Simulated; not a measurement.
# Angle-resolved view of the (100) face of Sb (5-atom slab)

Aim: the bands that angle-resolved photoemission would see on the (100) face of Sb (5-atom slab), and the vacuum level.

Calculated with an electronic-structure code; DFT, r2SCAN, plane-wave PAW, default files, scalar-relativistic, in the first sound run; inputs show where later runs differ.

This is not the structure that Sb takes at ambient pressure and room temperature (space group No. 166); it is a model or a phase of other conditions.

## (1) The starting structure

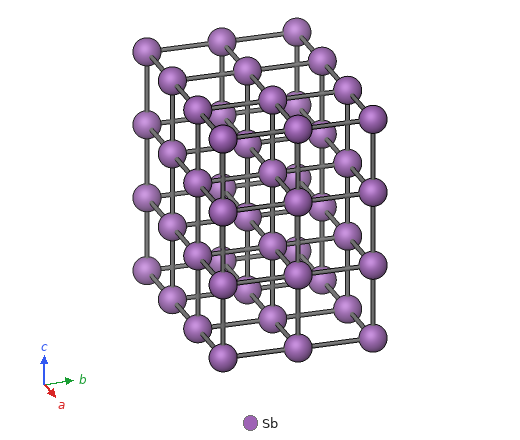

Start, viewed from a free direction; antimony purple. 3×2×3 cells are drawn. Some periodic images of atoms are drawn too.

As a file:

```cif
data_structure
_symmetry_space_group_name_H-M 'Pm-3m'
_symmetry_Int_Tables_number 221
_cell_length_a 3.1600
_cell_length_b 3.1600
_cell_length_c 3.1600
_cell_angle_alpha 90.000
_cell_angle_beta 90.000
_cell_angle_gamma 90.000
_cell_volume 31.55
loop_
_atom_site_label
_atom_site_type_symbol
_atom_site_symmetry_multiplicity
_atom_site_Wyckoff_symbol
_atom_site_fract_x
_atom_site_fract_y
_atom_site_fract_z
_atom_site_occupancy
Sb1 Sb 1 a 0.00000 0.00000 0.00000 1
```

## (2) The crystal that the slab is cut from

The crystal itself, as given and without relaxation, is the reference for what the surface changes.

input.yaml

```yaml
crystal:
  lattice:
    - [3.16, 0.0, 0.0]
    - [0.0, 3.16, 0.0]
    - [0.0, 0.0, 3.16]
  atoms:
    - { symbol: Sb, position: [0.0, 0.0, 0.0] }
kpoints:
  mp_grid: { grid: [12, 12, 12] }
scf:
  occupations: { method: fermi_dirac, width: 0.05 }
  n_extra_bands: 12
hamiltonian:
  xc: r2scan
  pseudopotentials: { kind: paw }
output:
  forces: true
  stress: true
  efg: { contact_densities: true }
  dos:
    projected: true
    de: 0.05
    e_range: [-30, 12]
    nscf_kmesh: { grid: [18, 18, 18] }
```

Launch:

```sh
$ dft run input.yaml --threads 4 --pin off --max-ram 8192MiB --backend cpu --events-out ev --progress --plain --runs-dir out
```

Numbers of over 12 decimals in the logs are rounded to 6 here.

Output:

```text
scf.n_extra_bands = 12 over 8 filled bands (N_el = 15.0): the run solves 20 bands
Sb: output.efg is read without spin–orbit coupling, which moves field gradients at and beside such atoms by some per cent and up to a factor of two; PAW files take it under magnetization.noncollinear and magnetization.spin_orbit
Engine: dft, aarch64-unknown-linux-gnu
Pseudopotentials: kind: paw
Pseudopotential: Sb, paw, valence charge 15, recommended cutoff 500 eV (meta_gga), Sb.paw
Functional definition: r2SCAN
  parameter k0 = 0.174
  parameter k1 = 0.065
  parameter a1 = 4.9479
  exchange = r2scan_x(k0 = k0, k1 = k1, a1 = a1)
  correlation = r2scan_c
Crystal: 1 atoms, lattice volume = 31.554 Å³
Basis set: ecut = 500 eV, 799 PW (Γ), exchange–correlation on 96×96×96 points (64 copies of the dense FFT grid, shifted against one another)
Bands: 20, of which v1, the nominal top of the filled ones, is band 8 counted from 1 (7 counted from 0)
Symmetry: 48 space group operations
Space group: Pm-3m (ITA 221), of the structure as read, at distance tolerance 3.2e-5 Å
k-points: 84 of 1728
Non-local potential: Sb, projectors of the file, l = 0: 2, l = 1: 2, l = 2: 2, l = 3: 2
PAW form: soft (Blöchl's): semilocal exchange-correlation on the pseudo side does not see the compensation charge
PAW frozen core: Sb, regenerated for the run's functional (the file was generated under x = pbe(κ = 0.804, μ = 0.219515), c = pbe(β = 0.066725))
PAW one-centre angular grid: Sb, 590 points (default); XC on 160 Gauss nodes
Initial density: superposition of atomic densities (neutral atoms: chi_scale 0, normalization atom), corrected by the library's trained network
Initial wavefunctions: pseudopotential atomic-orbital guess
Functional: x = r2scan, c = r2scan; τ floored in thin density (d = 2e-4 eV/Å³)
SCF iter   1: F=—  HF=-6499.022316 eV  |F-HF|=—  |Δ(HF+E_count)|=         —  Δρ=4.38e-3  dr2=2.02e-3  dr2_τ=2.39e-4  ethr=1.77e-3  ⟨swp⟩=5.4  Hψ=9173  notcnv=0  defer=177
preconditioner: auto → none  [metal: Δε(μ)=0.056 eV  Ē_g=20.678 eV  σ=0.050 eV  W_gap=0.27  n_scr=6 (ndim 8)  ℏωp=14.8 eV  f_vac=0.004  D(μ)=0.73/eV (n_scr^D=6)  sad-step TF]
SCF iter   2: F=—  HF=-6499.026267 eV  |F-HF|=—  |Δ(HF+E_count)|=   3.95e-3  Δρ=2.71e-3  dr2=8.52e-4  dr2_τ=1.99e-5  ethr=1.35e-5  ⟨swp⟩=2.0  Hψ=3076  notcnv=0  defer=536
SCF iter   3: F=—  HF=-6499.026595 eV  |F-HF|=—  |Δ(HF+E_count)|=   3.28e-4  Δρ=2.39e-4  dr2=1.88e-5  dr2_τ=8.95e-7  ethr=5.68e-6  ⟨swp⟩=2.0  Hψ=1372  notcnv=0  defer=536
SCF iter   4: F=—  HF=-6499.026602 eV  |F-HF|=—  |Δ(HF+E_count)|=   7.49e-6  Δρ=4.59e-5  dr2=3.49e-7  dr2_τ=1.71e-8  ethr=1.26e-7  ⟨swp⟩=3.0  Hψ=1787  notcnv=0  defer=536
iter 5 did not close the SCF: its close was put off for the readings that it lacked (scf_convergence_deferred on its scf_iter line)
SCF iter   5: F=-6499.026603 eV  HF=-6499.026603 eV  |F-HF|=5.50e-9  |Δ(HF+E_count)|=   4.19e-7  Δρ=1.58e-5  dr2=6.64e-8  dr2_τ=1.72e-9  ethr=2.33e-9  ⟨swp⟩=2.0  Hψ=1781  notcnv=0  defer=536
SCF iter   6: F=-6499.026603 eV  HF=-6499.026603 eV  |F-HF|=8.49e-10  |Δ(HF+E_count)|=   2.25e-8  Δρ=1.51e-6  dr2=5.80e-10  dr2_τ=3.04e-11  ethr=4.43e-10  ⟨swp⟩=8.0  Hψ=10576  notcnv=0
SCF 1 converged in 6 iterations: F = -6499.026603 eV  dr2 = 5.80e-10
  greatest PAW one-centre occupation: 0.994 electrons in one spin orbital (limit 2), on the Sb atom at site 0 (counted from 0), in its partial waves of l = 2
NSCF: frozen V_eff on 220 k-points
SCF converged after 6 iterations
Free energy (F): -6499.026603 eV
Harris-Foulkes:  -6499.026603 eV  (|F-HF|=8.49e-10)
Internal energy: -6499.020526 eV  (E = F + TS)
E sigma→0 (E₀):  -6499.023564 eV
Entropy (-TS):   -0.006076 eV (-6.076 meV/atom)
Fermi energy:    9.136536 eV
--- Per-component energies (eV) ---
  E_band       = -188.995450
  E_kinetic    = 204.872929
  E_local      = -1613.153585  (includes V_loc(G=0)·N_el)
  E_nonlocal   = 362.665595
  E_hartree    = 728.874939
  E_xc         = -126.628152
  E_vxc        = -101.834426  (∫ρ·V_xc dr)
  E_paw        = -4601.630202  (= ΣΔE_a)
  E_vpaw       = -506.221788  (= ΣTr[D̂ρ^β])
  E_aug_tail   = -0.000001  (compensation charges beyond the density's cutoff)
  E_vtau       = 6.926012  (kinetic-family band-sum trace: ∫τ·v_τ [+ j·A + Jᵃ·Aᵃ] dr)
  E_ewald      = -1454.528087
  E_core_change = 0.506037  (= ΣΔE_core)
  E_smearing   = -0.006076  (= −TS)
  E_closure    = 0.000000  (closes the sum)
  Σ components = -6499.026603   (vs F -6499.026603, Δ=0.00e0)
--- Forces (eV/Å), atoms counted from 1 ---
  atom   1  Sb    -0.00000000    -0.00000000     0.00000000
  max |Σ_I F_I| component: 6.57e-32 eV/Å
--- Stress (GPa, compression-positive) ---
       -3.445854       0.000000       0.000000
       -0.000000      -3.445854       0.000000
        0.000000       0.000000      -3.445854
  P = ⅓ Tr σ = -3.4459 GPa (-34.459 kbar)
--- PAW observables at the nuclei: V_zz in 10²¹ V/m², potentials from the cell's mean, atoms counted from 1 ---
  atom   1  Sb V_zz =    +0.000000   η = 0.0000   by run symmetry: forbidden
            electrostatic potential = -8409.083591 V   contact ρ = 1349278.703019 e/Å³
--- Band table (eV; the first three rows and the last of 84) ---
  k-point 0: bands = [... 4 lower, -20.7601, -3.4886, 12.3358, 12.3358, 12.3358, 16.4121, 16.4121, 17.8258, ... 8 higher]
  k-point 1: bands = [... 4 lower, -20.7598, -3.3883, 11.1566, 12.4333, 12.4333, 16.4975, 17.1346, 18.5513, ... 8 higher]
  k-point 2: bands = [... 4 lower, -20.7593, -3.0915, 9.1275, 12.7155, 12.7155, 16.7516, 17.6366, 20.8674, ... 8 higher]
  k-point 83: bands = [... 4 lower, -20.6920, 4.2565, 7.3542, 7.3542, 7.3542, 14.3590, 14.3590, 14.3590, ... 8 higher]
```

Elapsed: 3.7 s, on 4 threads of Arm Neoverse V2, shared host; peak memory 0.4 GiB; 12 s of CPU time.

Numbers from this step:

* free energy: -6499.0266 eV
* energy at zero smearing: -6499.0236 eV
* smearing term TS: 0.006076 eV
* Fermi energy: 9.137 eV
* symmetry operations: 48
* pressure: -3.446 GPa
* zero of energy: Fermi level
* share of occupied states in no projected shell: 0.0023 of the occupied states in the window
* DOS at the Fermi level: 0.5326 states/eV/cell

The spectra weight each projected shell by its atomic cross section (Dirac–Hartree–Slater) and angular factor, for linear light with the analyser at 0° from the polarisation. Broadening, on top of any smearing of the DOS itself: a Gaussian of 0.1 eV and a Lorentzian of 0.05 eV plus 0.08 times the binding energy (full widths), Fermi edge at 77 K. Curves are cut 10 eV under the photon energy, above any shell that the free atom's threshold puts out of reach, or at the lower edge of the window: 11.2 eV at 21.2 eV, 28.9 eV at 40.8 eV, 30 eV at 1486.7 eV, 30 eV at 8047.8 eV and 30 eV at 9251.7 eV. Dipole terms alone, which is rough above 3 keV; no background, satellites or final-state effects.

Share of each shell in the spectrum's area (%), by photon energy:

```tsv
shell	21.2 eV	40.8 eV	1486.7 eV	8047.8 eV	9251.7 eV
Sb 5s	0.2	24.2	6.4	35.2	39.9
Sb 5p	99.8	75.8	7.1	19.3	19.8
Sb 4d	0.0	0.0	86.5	45.6	40.3
```

Cross sections used, in Mb an electron:

```tsv
shell	21.2 eV	40.8 eV	1486.7 eV	8047.8 eV	9251.7 eV
Sb 5s	0.016	0.051	7.3e-4	2.8e-5	2.1e-5
Sb 5p	0.97	0.11	5.0e-4	1.1e-5	7.5e-6
Sb 4d	-	-	0.0043	2.1e-5	1.2e-5
```

At this lattice the functional leaves a pressure of -3.4 GPa, which narrows the bands against the functional's own equilibrium. At the Fermi level the DOS is 0.53 states/eV a cell, and on the broadened curves Sb 5p holds 87 % of the total there.

## (3) Relaxation

System of this step: Sb. The cell holds 5 atoms: 5 Sb. Cell: a = 3.160 Å, b = 3.160 Å, c = 26.640 Å, α = 90.0°, β = 90.0°, γ = 90.0°. It derives from Sb. How the cell was made: stoichiometric; both faces alike. Regions: L1, 1 atom (1 Sb); L2, 1 atom (1 Sb); L3, 1 atom (1 Sb); rest, 2 atoms (2 Sb). Vacuum lies along c.

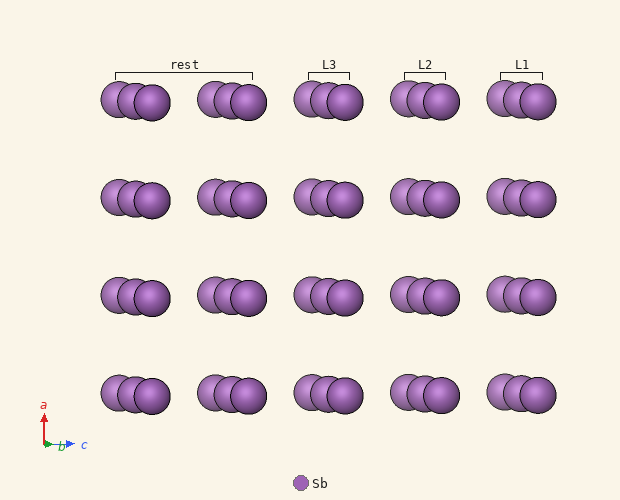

The cell of this step (antimony purple). 3×2×1 cells are drawn. Some periodic images of atoms are drawn too.

Levels and vacuum steps follow bond lengths, so the atoms are relaxed first. 1 atoms are held to stand for the bulk.

input.yaml

```yaml
crystal:
  lattice:
    - [3.16, 0.0, 0.0]
    - [0.0, 3.16, 0.0]
    - [0.0, 0.0, 26.64]
  atoms:
    - { symbol: Sb, position: [1.0, 1.0, 0.737237237] }
    - { symbol: Sb, position: [1.0, 1.0, 0.618618619] }
    - { symbol: Sb, position: [1.0, 1.0, 0.5] }
    - { symbol: Sb, position: [1.0, 1.0, 0.381381381] }
    - { symbol: Sb, position: [1.0, 1.0, 0.262762763] }
kpoints:
  mp_grid: { grid: [10, 10, 1] }
scf:
  occupations: { method: fermi_dirac, width: 0.05 }
  n_extra_bands: 8
hamiltonian:
  xc: r2scan
  pseudopotentials: { kind: paw }
output:
  forces: true
  write_potential: true
  volumetric_format: []
relax:
  f_tol: 0.03
  max_steps: 45
  constraints: [{ sites: [2] }]
```

Output:

```text
[...]
Crystal: 5 atoms, lattice volume = 266.016 Å³
Basis set: ecut = 500 eV, 6717 PW (Γ), exchange–correlation on 96×96×800 points (64 copies of the dense FFT grid, shifted against one another)
Bands: 46, of which v1, the nominal top of the filled ones, is band 38 counted from 1 (37 counted from 0)
Symmetry: 16 space group operations
[...]
k-points: 21 of 100
[...]
SCF iter   1: F=—  HF=-32494.694286 eV  |F-HF|=—  |Δ(HF+E_count)|=         —  Δρ=3.87e-3  dr2=9.47e-2  dr2_τ=1.68e-3  ethr=1.77e-3  ⟨swp⟩=9.5  Hψ=4284  notcnv=0  defer=3
[...]
SCF iter   6: F=-32494.707104 eV  HF=-32494.707104 eV  |F-HF|=1.75e-8  |Δ(HF+E_count)|=   2.89e-7  Δρ=6.62e-6  dr2=4.42e-7  dr2_τ=4.13e-9  ethr=7.84e-9  ⟨swp⟩=9.2  Hψ=7106  notcnv=0
SCF 1 converged in 6 iterations: F = -32494.707104 eV  dr2 = 4.42e-7
[...]
relax step   1: F+E_penalty+E_count = -32494.70710434 eV  Δ(F+E_penalty+E_count) = +0.000e0 eV  max|allowed force component| = 6.414e-1 eV/Å  Δτ_max = 0.0000 Å  (6 SCF iters, dr2 threshold 2.25e-5 eV, accepted)
[...]
iter 1 solved again at ethr=6.16e-4 eV; its pass at ethr=3.10e-3 eV (dr2=4.62e-1 eV) is discarded
[...]
SCF iter   8: F=-32494.911383 eV  HF=-32494.911383 eV  |F-HF|=1.25e-7  |Δ(HF+E_count)|=   3.47e-6  Δρ=5.93e-6  dr2=3.06e-7  dr2_τ=2.25e-9  ethr=3.43e-8  ⟨swp⟩=10.5  Hψ=7137  notcnv=0
SCF 2 converged in 8 iterations: F = -32494.911383 eV  dr2 = 3.06e-7
[...]
relax step   2: F+E_penalty+E_count = -32494.91138335 eV  Δ(F+E_penalty+E_count) = -2.043e-1 eV  max|allowed force component| = 8.884e-2 eV/Å  Δτ_max = 0.1947 Å  (8 SCF iters, dr2 threshold 2.57e-5 eV, accepted)
SCF iter   1: F=—  HF=-32494.822436 eV  |F-HF|=—  |Δ(HF+E_count)|=         —  Δρ=1.20e-3  dr2=5.59e-3  dr2_τ=9.92e-2  ethr=5.29e-4  ⟨swp⟩=5.0  Hψ=2017  notcnv=0  defer=42
[...]
SCF iter   7: F=-32494.914688 eV  HF=-32494.914688 eV  |F-HF|=2.90e-8  |Δ(HF+E_count)|=   1.12e-8  Δρ=3.23e-6  dr2=5.62e-8  dr2_τ=9.30e-10  ethr=1.33e-10  ⟨swp⟩=10.7  Hψ=6662  notcnv=0
SCF 3 converged in 7 iterations: F = -32494.914688 eV  dr2 = 5.62e-8
relax step   3: F+E_penalty+E_count = -32494.91468796 eV  Δ(F+E_penalty+E_count) = -3.305e-3 eV  max|allowed force component| = 4.839e-2 eV/Å  Δτ_max = 0.0513 Å  (7 SCF iters, accepted)
SCF iter   1: F=—  HF=-32494.911698 eV  |F-HF|=—  |Δ(HF+E_count)|=         —  Δρ=2.19e-4  dr2=1.05e-4  dr2_τ=3.74e-3  ethr=2.76e-6  ⟨swp⟩=3.2  Hψ=2363  notcnv=0  defer=42
[...]
SCF iter   6: F=-32494.915124 eV  HF=-32494.915124 eV  |F-HF|=2.21e-8  |Δ(HF+E_count)|=   1.91e-7  Δρ=1.67e-6  dr2=3.02e-8  dr2_τ=5.69e-10  ethr=1.33e-10  ⟨swp⟩=8.2  Hψ=6764  notcnv=0
SCF 4 converged in 6 iterations: F = -32494.915124 eV  dr2 = 3.02e-8
relax step   4: F+E_penalty+E_count = -32494.91512414 eV  Δ(F+E_penalty+E_count) = -4.362e-4 eV  max|allowed force component| = 4.867e-3 eV/Å  Δτ_max = 0.0111 Å  (6 SCF iters, accepted)
NSCF: frozen V_eff on 21 k-points
the band table was solved once a step of the walk had ended and its energy, with any forces and stress, was formed, with the checks that follow a solve (4987 applications of the Hamiltonian). They found nothing against the state; the energy, forces and stress were not computed again (output.eigenvalues in the input reference)
[...]
SCF iter   2: F=-32494.915124 eV  HF=-32494.915124 eV  |F-HF|=3.94e-9  |Δ(HF+E_count)|=   2.34e-9  Δρ=1.11e-6  dr2=5.54e-9  dr2_τ=1.81e-10  ethr=4.01e-11  ⟨swp⟩=8.9  Hψ=5681  notcnv=0
SCF 5 converged in 2 iterations: F = -32494.915124 eV  dr2 = 5.54e-9
[...]
WARN: The output density's exchange-correlation potential varies sharply where the density is thin. Do not read a vacuum level from v_tot or v_xc, or from such a field of the output density. On a cell that repeats whose density bears no net charge and no dipole along the vacuum's axis use v_es (v_loc + v_h of the components); under efield.dipole_correction with no amplitude use v_es + v_field, which holds any externa [...]
SCF converged after 2 iterations
Free energy (F): -32494.915124 eV
[...]
Internal energy: -32494.896406 eV  (E = F + TS)
E sigma→0 (E₀):  -32494.905765 eV
Entropy (-TS):   -0.018718 eV (-3.744 meV/atom)
Fermi energy:    3.614743 eV
[...]
--- Forces (eV/Å), atoms counted from 1 ---
  atom   1  Sb    -0.00000000    -0.00000000    -0.00209082
  atom   2  Sb    -0.00000000    -0.00000000     0.00488772
  atom   3  Sb     0.00000000    -0.00000000    -0.00000000
  atom   4  Sb     0.00000000    -0.00000000    -0.00488772
  atom   5  Sb    -0.00000000    -0.00000000     0.00209082
  max |Σ_I F_I| component: 7.07e-27 eV/Å
--- Band table (eV; the first three rows and the last of 21) ---
  k-point 0: bands = [... 34 lower, 5.8927, 6.8479, 6.8479, 7.0539, 7.0539, 7.7329, 7.7329, 7.7378, ... 4 higher]
  k-point 1: bands = [... 34 lower, 5.2916, 5.4894, 6.0526, 6.1932, 6.9871, 7.0195, 7.1932, 7.3940, ... 4 higher]
  k-point 2: bands = [... 34 lower, 3.0864, 3.7155, 4.5813, 4.6749, 4.9868, 6.4605, 7.3823, 7.5888, ... 4 higher]
  k-point 20: bands = [... 34 lower, 0.8623, 0.8623, 1.6092, 1.6092, 1.9245, 1.9245, 2.3369, 3.6941, ... 4 higher]
--- Relaxed structure (4 steps of the walk, 4 accepted, 0 SCFs on fresh bases) ---
  F+E_penalty+E_count = -32494.91512414 eV   max|allowed force component| = 4.867e-3 eV/Å
  atoms:
    - { symbol: Sb, position: [1.000000, 1.000000, 0.727957] }
    - { symbol: Sb, position: [1.000000, 1.000000, 0.618882] }
    - { symbol: Sb, position: [1.000000, 1.000000, 0.5] }
    - { symbol: Sb, position: [1.000000, 1.000000, 0.381118] }
    - { symbol: Sb, position: [1.000000, 1.000000, 0.272043] }
```

The job ended after 29 s (4 threads; peak memory 1.3 GiB).

The steps of the relaxation:

```tsv
step	energy less that of the first step (eV)	largest force component (eV/Å)
1	0.0000	0.6414
2	-0.2043	0.0888
3	-0.2076	0.0484
4	-0.2080	0.0049
```

Forces are held to the 16 operations that the run works with; a distortion that breaks them can't arise in this run.

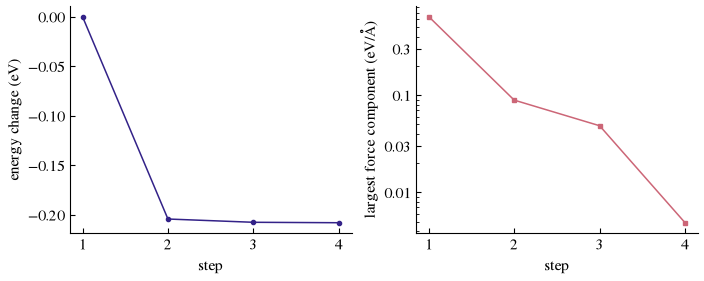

Energy and largest force along the relaxation.

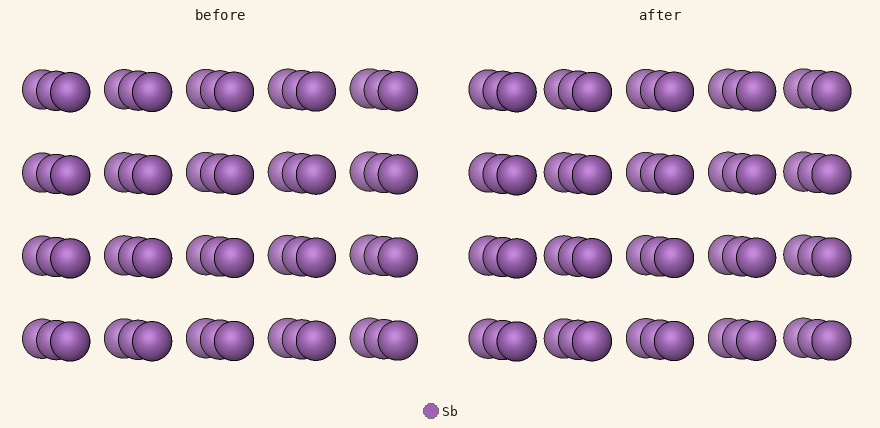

The structure before and after the relaxation, drawn at the same scale.

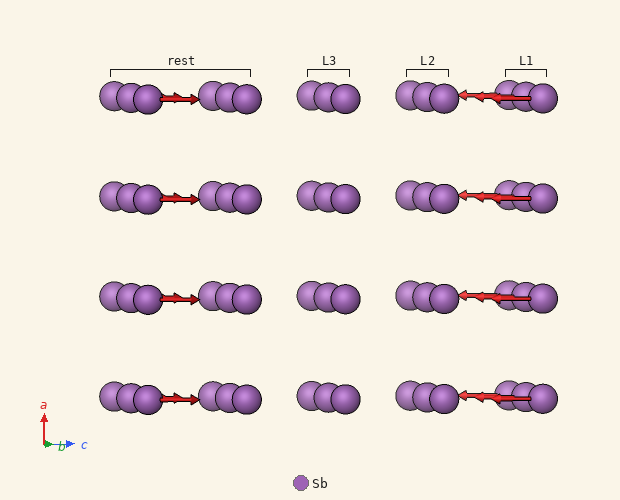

Displacements in the relaxation, exaggerated; the longest in the cell stands for 0.25 Å. 3×2×1 cells are drawn. Some periodic images of atoms are drawn too.

The atoms that moved most (Å):

```tsv
atom	dx	dy	dz	length
Sb5	0.000	0.000	0.247	0.247
Sb1	0.000	0.000	-0.247	0.247
Sb2	0.000	0.000	0.007	0.007
Sb4	0.000	0.000	-0.007	0.007
```

This step gave:

| Quantity | Value |
| --- | --- |
| free energy | -32494.9151 eV |
| energy at zero smearing | -32494.9058 eV |
| smearing term TS | 0.01872 eV |
| Fermi energy | 3.615 eV |
| symmetry operations | 16 |
| work function, upper face | 4.289 eV |
| work function, lower face | 4.289 eV |

The relaxation ends 42 meV an atom lower, with a largest force component of 0.0049 eV/Å on the free atoms.

(Part 1 of 3 ends here.)

[Logs are printed without paths, hosts, clocks, repeated set-up lines and the standing remarks that a program may print on its own settings, such as how far it seeks lower states.]

[Hosts, paths, dates, database ids (printed as entryN), source tags and the programs' standing remarks are cut or masked in the printed files.]

[Maps of the electrostatic potential energy from the program leave out the sawtooth potential of an applied field or a dipole correction, so their vacuum need not be flat; work functions include it.]
